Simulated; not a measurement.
## Single-point calculation of InP

System: InP (4 atoms in the cell).
Method: DFT r2SCAN, scalar-relativistic, plane waves, PAW, no spin polarisation.

The structure derives from a Materials Project entry. Figures and captions count atoms from 1; the log counts them from 0 in places.

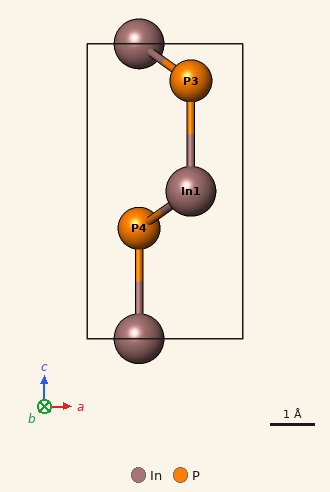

Fig. 1: The structure as given in the input (ball-and-stick view of the cell of the calculation, along the b axis; atoms are numbered from 1 in the order of the input). An atom can appear more than once, as a periodic image. Near neighbours in the periodic cell (some may lie outside the picture): In has 4 P at 2.55 to 2.56 Å; P has 4 In at 2.55 to 2.56 Å.

Summary

| quantity | value |
| --- | --- |
| outcome | converged |
| space group (tolerance 0.01 Å) | P6₃mc (186) |
| electrons treated | 36 |
| free energy | −12743.4490 eV |
| Fermi energy | 7.144 eV |
| gap on the k-point mesh | 1.11 eV |
| pressure | 0.09 GPa |
| largest force (length of the vector) | 0.003 eV/Å |
| hardware | 2 threads of Intel Xeon @ 2.70GHz, 189 GiB of memory available, shared host |
| wall time | 5.9 s (CPU time 11 s) |
| peak memory | 0.57 GiB |

Input file
```yaml
crystal:
  lattice:
    - [4.1681106533, 0.0, 0.0]
    - [-2.0840553266, 3.6096897115, 0.0]
    - [0.0, 0.0, 6.83999007]
  atoms:
    - { symbol: In, position: [0.66666667, 0.33333333, 0.50019625] }
    - { symbol: In, position: [0.33333333, 0.66666667, 0.00019625] }
    - { symbol: P, position: [0.66666667, 0.33333333, 0.87480475] }
    - { symbol: P, position: [0.33333333, 0.66666667, 0.37480475] }
basis:
  ecutwfc: 500
kpoints:
  mp_grid: { grid: [6, 6, 4] }
hamiltonian:
  xc: r2scan
scf:
  occupations: { method: gaussian, width: 0.1 }
output:
  forces: true
  stress: true
  eigenvalues: true
```

Launched with:
```bash
dft run input.yaml --threads 2 --pin off --max-ram 5120MiB --backend cpu --events-out ev --progress --plain --runs-dir out
```

The program's output
```
Engine: dft, x86_64-unknown-linux-gnu
Pseudopotentials: kind: paw
Pseudopotential: In, paw, valence charge 13, recommended cutoff 500 eV (meta_gga), In.paw
Pseudopotential: P, paw, valence charge 5, recommended cutoff 500 eV (meta_gga), P.paw
Functional definition: r2SCAN
  parameter k0 = 0.174
  parameter k1 = 0.065
  parameter a1 = 4.9479
  exchange = r2scan_x(k0 = k0, k1 = k1, a1 = a1)
  correlation = r2scan_c
Crystal: 4 atoms, lattice volume = 102.912 Å³
Basis set: ecut = 500 eV, 2623 PW (Γ), exchange–correlation on 128×128×200 points (64 copies of the dense FFT grid, shifted against one another)
Bands: 22, of which v1, the nominal top of the filled ones, is band 18 counted from 1 (17 counted from 0)
Symmetry: 12 space group operations
Space group: P63mc (ITA 186), of the structure as read, at distance tolerance 4.7e-5 Å
k-points: 21 of 144 (time reversal used)
Non-local potential: In, projectors of the file, l = 0: 2, l = 1: 2, l = 2: 2, l = 3: 2
Non-local potential: P, projectors of the file, l = 0: 2, l = 1: 2, l = 2: 2
PAW form: soft (Blöchl's): semilocal exchange-correlation on the pseudo side does not see the compensation charge
PAW frozen core: In, regenerated for the run's functional (the file was generated under x = pbe(κ = 0.804, μ = 0.2195149727645171), c = pbe(β = 0.06672455060314922))
PAW frozen core: P, regenerated for the run's functional (the file was generated under x = pbe(κ = 0.804, μ = 0.2195149727645171), c = pbe(β = 0.06672455060314922))
PAW one-centre angular grid: In, 590 points (default); XC on 289 of its mesh's 2783 points in the sphere
PAW one-centre angular grid: P, 302 points (default); XC on 160 Gauss nodes
Initial density: superposition of atomic densities (neutral atoms: chi_scale 0, normalization atom), corrected by the library's trained network
Initial wavefunctions: pseudopotential atomic-orbital guess
Functional: x = r2scan, c = r2scan; τ floored in thin density (d = 2e-4 eV/Å³)
SCF iter   1: F=—  HF=-12743.435137 eV  |F-HF|=—  |Δ(HF+E_count)|=         —  Δρ=6.75e-3  dr2=3.47e-2  dr2_τ=2.10e-2  ethr=1.77e-3  ⟨swp⟩=6.6  Hψ=2503  notcnv=0
preconditioner: auto → Resta (q_TF=auto, 2.290 Å⁻¹)  ε∞=3.5  [insulator: Δε(μ)=1.049 eV  Ē_g=13.991 eV  σ=0.100 eV  W_gap=1.00  n_scr=22 (ndim 8)  ℏωp=22.0 eV  f_vac=0.035  D(μ)=0.00/eV (n_scr^D=0)  ε∞_Penn≈3.5]
SCF iter   2: F=—  HF=-12743.448517 eV  |F-HF|=—  |Δ(HF+E_count)|=   1.34e-2  Δρ=2.53e-3  dr2=3.98e-3  dr2_τ=1.96e-4  ethr=9.64e-5  ⟨swp⟩=2.1  Hψ=1103  notcnv=0
SCF iter   3: F=—  HF=-12743.448811 eV  |F-HF|=—  |Δ(HF+E_count)|=   2.94e-4  Δρ=8.89e-4  dr2=6.22e-4  dr2_τ=1.41e-5  ethr=1.11e-5  ⟨swp⟩=2.9  Hψ=861  notcnv=0
SCF iter   4: F=—  HF=-12743.448960 eV  |F-HF|=—  |Δ(HF+E_count)|=   1.49e-4  Δρ=1.02e-4  dr2=1.65e-5  dr2_τ=5.19e-7  ethr=1.73e-6  ⟨swp⟩=2.0  Hψ=651  notcnv=0
SCF iter   5: F=—  HF=-12743.448963 eV  |F-HF|=—  |Δ(HF+E_count)|=   3.63e-6  Δρ=2.06e-5  dr2=4.35e-7  dr2_τ=1.92e-8  ethr=4.59e-8  ⟨swp⟩=2.0  Hψ=824  notcnv=0
SCF iter   6: F=-12743.448963 eV  HF=-12743.448963 eV  |F-HF|=4.47e-9  |Δ(HF+E_count)|=   3.42e-8  Δρ=4.15e-6  dr2=2.47e-8  dr2_τ=1.63e-9  ethr=2.78e-10  ⟨swp⟩=8.0  Hψ=2444  notcnv=0
SCF 1 converged in 6 iterations: F = -12743.448963 eV  dr2 = 2.47e-8
  greatest PAW one-centre occupation: 0.981 electrons in one spin orbital (limit 2), on the In atom at site 1 (counted from 0), in its partial waves of l = 2
```

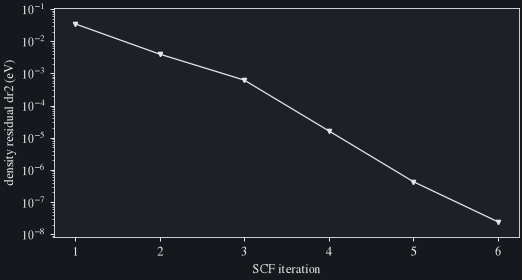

Fig. 2: Convergence of the self-consistent field: density residual dr2 against the SCF iteration. The residual falls at every step.

```
SCF converged after 6 iterations
Free energy (F): -12743.448963 eV
Harris-Foulkes:  -12743.448963 eV  (|F-HF|=4.47e-9)
Internal energy: -12743.448963 eV  (E = F + TS)
E sigma→0 (E₀):  -12743.448963 eV
Fermi energy:    7.144160 eV
--- Per-component energies (eV) ---
  E_band       = -131.471363
  E_kinetic    = 625.545984
  E_local      = -2830.943143  (includes V_loc(G=0)·N_el)
  E_nonlocal   = 803.088965
  E_hartree    = 1118.640662
  E_xc         = -517.548886
  E_vxc        = -341.824485  (∫ρ·V_xc dr)
  E_paw        = -9522.891012  (= ΣΔE_a)
  E_vpaw       = -645.025324  (= ΣTr[D̂ρ^β])
  E_aug_tail   = 0.000017  (compensation charges beyond the density's cutoff)
  E_vtau       = 20.404207  (kinetic-family band-sum trace: ∫τ·v_τ [+ j·A + Jᵃ·Aᵃ] dr)
  E_ewald      = -2421.090957
  E_core_change = 1.749407  (= ΣΔE_core)
  E_smearing   = -0.000000  (= −TS)
  E_closure    = 0.000000  (closes the sum)
  Σ components = -12743.448963   (vs F -12743.448963, Δ=0.00e0)
--- Forces (eV/Å), atoms counted from 1 ---
  atom   1  In     0.00000000     0.00000000     0.00321052
  atom   2  In     0.00000000    -0.00000000     0.00321052
  atom   3  P      0.00000000     0.00000000    -0.00323377
  atom   4  P     -0.00000000    -0.00000000    -0.00323377
  max |Σ_I F_I| component: 4.65e-5 eV/Å
--- Stress (GPa, compression-positive) ---
        0.094075       0.000000       0.000000
       -0.000000       0.094075      -0.000000
        0.000000       0.000000       0.077607
  P = ⅓ Tr σ = 0.0886 GPa (0.886 kbar)
--- Band table (eV; the first three rows and the last of 21) ---
  k-point 0: bands = ["-8.2477", "-8.1251", "-8.1180", "-8.1180", "-8.0945", "-8.0945", "-7.9843", "-7.9843", "-7.9517", "-7.9517", "-5.3100", "-3.5751", "0.7745", "5.5472", "5.5472", "6.4821", "6.5877", "6.5877", "7.6944", "8.1364", "10.8662", "10.8662"]
  k-point 1: bands = ["-8.2304", "-8.1439", "-8.1153", "-8.1153", "-8.0986", "-8.0986", "-7.9788", "-7.9788", "-7.9559", "-7.9559", "-5.1298", "-3.9536", "1.4765", "5.0021", "5.6769", "5.6769", "6.4066", "6.4066", "8.3022", "8.7263", "11.0248", "11.0248"]
  k-point 2: bands = ["-8.1878", "-8.1878", "-8.1076", "-8.1076", "-8.1076", "-8.1076", "-7.9667", "-7.9667", "-7.9667", "-7.9667", "-4.6256", "-4.6256", "3.0812", "3.0812", "6.0169", "6.0169", "6.0169", "6.0169", "8.7294", "8.7294", "11.4734", "11.4734"]
  k-point 20: bands = ["-8.2716", "-8.2716", "-8.0614", "-8.0614", "-8.0563", "-8.0563", "-7.9725", "-7.9725", "-7.9696", "-7.9696", "-3.0495", "-3.0495", "0.8610", "0.8610", "3.3114", "3.3114", "5.1082", "5.1082", "9.4524", "9.4524", "11.5379", "11.5379"]
```

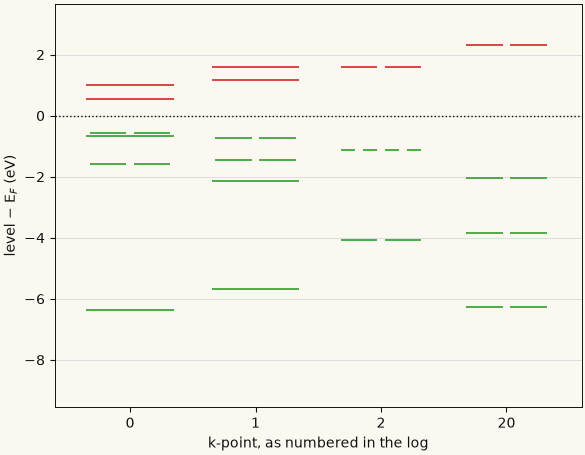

Fig. 3: Kohn–Sham levels near the Fermi level (dotted) at the few k-points that the log prints; levels within 0.02 eV of each other stand side by side. Among these points the highest filled and lowest empty levels are 1.11 eV apart, which is the gap on the mesh.
